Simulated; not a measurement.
# Al2BC3: what a guessed cell relaxes into

Where does this trial cell of Al2BC3 go when cell and atoms are let free?

Program: an electronic-structure code. Level of theory: DFT PBE, scalar-relativistic, plane waves, PAW. These are calculated values, not measurements.

**1. Starting point**

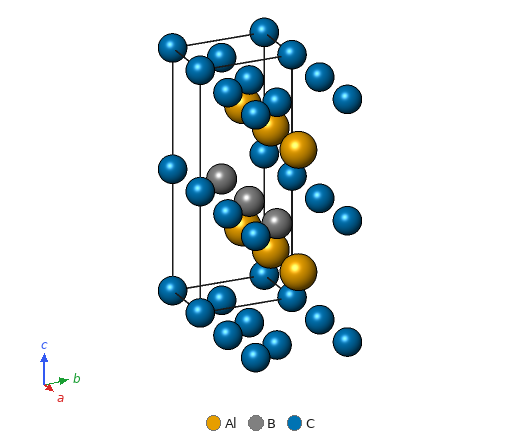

Start, viewed slightly off an axis; aluminium amber, boron grey, carbon blue. 3×1×1 cells are drawn. Atoms on the faces are drawn again on the opposite ones.

Coordinates:

```
CELL_PARAMETERS angstrom
3.53249 0.00000 0.00000
-1.76625 3.05923 0.00000
0.00000 0.00000 6.97322
ATOMIC_POSITIONS crystal
Al 0.33333 0.66667 0.75201
Al 0.33333 0.66667 0.24799
B 0.66667 0.33333 0.50000
C 0.66667 0.33333 0.00000
C 0.00000 0.00000 0.50000
C 0.00000 0.00000 0.00000
```

Recipe of the guess: species swapped into a database cell of Ce2CuSi3 (P-6m2, No. 187), with Al on the Ce sites, C on the Si sites and B on the Cu sites. The dimensions are guesses.

**2. A first look at the guess**

input.yaml reads:

```yaml
crystal:
  lattice:
    - [3.53249102, 0.0, 0.0]
    - [-1.76624551, 3.05922696, 0.0]
    - [0.0, 0.0, 6.97322279]
  atoms:
    - { symbol: Al, position: [0.33333333, 0.66666667, 0.75200784] }
    - { symbol: Al, position: [0.33333333, 0.66666667, 0.24799216] }
    - { symbol: B, position: [0.66666667, 0.33333333, 0.5] }
    - { symbol: C, position: [0.66666667, 0.33333333, 0.0] }
    - { symbol: C, position: [0.0, 0.0, 0.5] }
    - { symbol: C, position: [0.0, 0.0, 0.0] }
basis:
  ecutwfc: 420
kpoints:
  mp_grid: { grid: [6, 6, 4] }
hamiltonian:
  xc: pbe
scf:
  occupations: { method: gaussian, width: 0.1 }
  lower_state_search: "off"
output:
  forces: true
  stress: true
  eigenvalues: true
```

On the command line:

```console
dft run input.yaml --threads 1 --pin off --max-ram 2560MiB --backend cpu --events-out ev --progress --plain --runs-dir out
```

The program printed, cut to the lines that bear on the results:

```text
Warning: RAYON_NUM_THREADS=1 ignored (pool sized by the plan → 1); use --threads N
[...]
Pseudopotentials: kind: paw
Pseudopotential: Al, paw, valence charge 3, recommended cutoff 420 eV (normal), Al.paw
Pseudopotential: B, paw, valence charge 3, recommended cutoff 420 eV (normal), B.paw
Pseudopotential: C, paw, valence charge 4, recommended cutoff 420 eV (normal), C.paw
Functional definition: PBE
[...]
Crystal: 6 atoms, lattice volume = 75.357 Å³
Basis set: ecut = 420 eV, 1469 PW (Γ), exchange–correlation on 48×48×96 points (8 copies of the dense FFT grid, shifted against one another)
Bands: 17, of which v1, the nominal top of the filled ones, is band 11 counted from 1 (10 counted from 0)
Symmetry: 12 space group operations
[...]
--- Forces (eV/Å), atoms counted from 1 ---
  atom   1  Al    -0.00000000    -0.00000000     0.60939544
  atom   2  Al     0.00000000    -0.00000000    -0.60939544
  atom   3  B      0.00000000     0.00000000     0.00000000
  atom   4  C      0.00000000     0.00000000     0.00000000
  atom   5  C      0.00000000    -0.00000000     0.00000000
  atom   6  C      0.00000000    -0.00000000    -0.00000000
[...]
--- Stress (GPa, compression-positive) ---
      -33.212270      -0.000000       0.000000
       -0.000000     -33.212270       0.000000
        0.000000       0.000000     -17.287901
  P = ⅓ Tr σ = -27.9041 GPa (-279.041 kbar)
--- Band table (eV; the first three rows and the last of 21) ---
  k-point 0: bands = ["-7.3149", "-6.0474", "-1.2119", "3.5001", "3.5546", "4.0702", "4.0702", "4.5846", "4.5846", "4.9308", "7.5128", "8.1878", "8.1878", "9.1545", "9.3724", "9.3724"]
[...]
```

Run time: 5 s. Hardware: 1 thread of Intel Xeon at 2.50GHz (Skylake/Cascade Lake), shared host; peak memory 0.35 GiB.

Read-out: pressure -27.9 GPa, largest force 0.61 eV/Å, gap on this mesh none (metal). A cheap, loose relaxation comes first.

**3. Spin check on a coarse mesh**

Edit input.yaml of step 2 so:

```diff
@@ -9,5 +9,5 @@
     - { symbol: B, position: [0.66666667, 0.33333333, 0.5] }
-    - { symbol: C, position: [0.66666667, 0.33333333, 0.0] }
-    - { symbol: C, position: [0.0, 0.0, 0.5] }
-    - { symbol: C, position: [0.0, 0.0, 0.0] }
+    - { symbol: C, position: [0.66666667, 0.33333333, 0.0], spin: 1.0 }
+    - { symbol: C, position: [0.0, 0.0, 0.5], spin: 1.0 }
+    - { symbol: C, position: [0.0, 0.0, 0.0], spin: 1.0 }
 basis:
@@ -25 +25,4 @@
   eigenvalues: true
+  populations: true
+magnetization:
+  spin_polarized: true
```

On the command line:

```console
dft run input.yaml --threads 1 --pin off --max-ram 2560MiB --backend cpu --events-out ev --progress --plain --runs-dir out
```

The program printed, cut to the lines that bear on the results:

```text
[...]
SCF converged after 19 iterations
Magnetization: 0.0000 μB (10.5000 up, 10.5000 down)
Absolute magnetization: 0.0000 μB (∫|ρ↑−ρ↓|, with the PAW one-centre terms)
Spin contamination: 0.0000 ħ² per cell (⟨S²⟩ above its minimum at these occupations)
[...]
--- Löwdin populations: 6 sites ---
  site symbol       q [e]    m [muB]
     0     Al      2.2298    -0.0000
     1     Al      2.2298    -0.0000
     2      B      3.2642     0.0000
     3      C      4.3437     0.0000
     4      C      4.4118    -0.0000
     5      C      4.3605    -0.0000
  spilling = 0.007637 (of n_electrons = 21.000000)
```

Wall time 20 s (1 thread of Intel Xeon at 2.50GHz (Skylake/Cascade Lake), shared host); peak memory 0.38 GiB.

Per atom:

| atom | Löwdin electrons |
| --- | --- |
| Al1 | 2.23 |
| Al2 | 2.23 |
| B3 | 3.26 |
| C4 | 4.34 |
| C5 | 4.41 |
| C6 | 4.36 |

The Löwdin counts miss 0.16 of the 21 electrons, which the atomic orbitals do not span, so they are no charges.

The same cell is solved with trial moments on C. The largest site moment that stays is 0.00 μB and the cell's total 0.00 μB. The workflow keeps spin only above 0.25 μB on a site, so the next run goes without spin.

[end of part 1 of 3]
